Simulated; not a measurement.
# Energy cuts through the bands of monolayer BaHI

A single sheet of BaHI, cut from the crystal (space group P4/nmm), with relaxed atoms (a = 4.828 Å in the plane). On the left, the states along lines of the zone; on the right, cuts at fixed wave vector, each scaled to its own maximum. Calculated with the LDA functional (a plane-wave cutoff of 420 eV and 6 × 6 × 1 k-points). Zero is the highest filled state on the path.

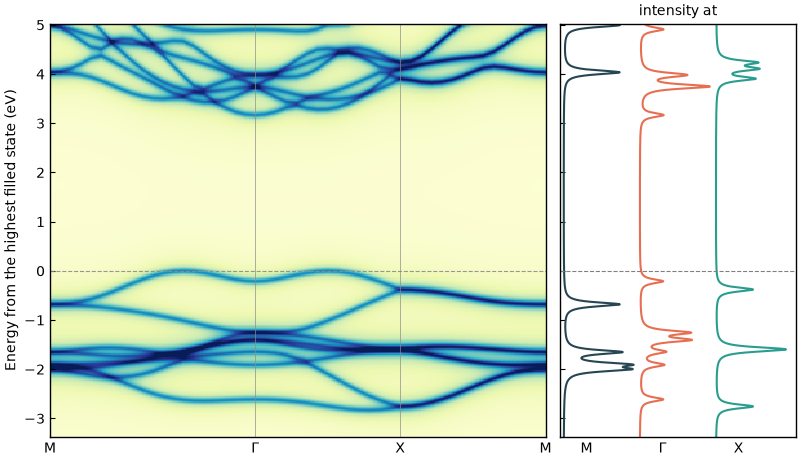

The highest filled state on the path lies between Γ and M, about 35 % of the way from Γ, the lowest empty one at Γ: an indirect gap of 3.17 eV, with 3.29 eV for the smallest vertical step, between X and Γ, about 50 % of the way from X. The curve at M has its uppermost filled peaks at −0.68, −1.65, −1.91 and −2.00 eV.

For this picture levels are drawn 100 meV wide (full width at half height), and joined by number between the computed points, so a crossing can look like a narrow gap; dark means much weight. The map holds no matrix elements and no lifetime beyond the drawn width, so a measured spectrum would differ in brightness. Photoemission itself sees only the part below zero. Whether BaHI takes this crystal structure at room conditions isn't tested here. Gaps from this functional are too small as a rule. The run has no spin–orbit coupling, which matters for I.

Cost of the run (SCF, states at listed k-points, fields at the nuclei and DOS, LDA, BaHI, 6 atoms, k-mesh 6×6×1, cutoff 420 eV): 28 s of wall time on 2 threads of Arm Neoverse V2, shared host.
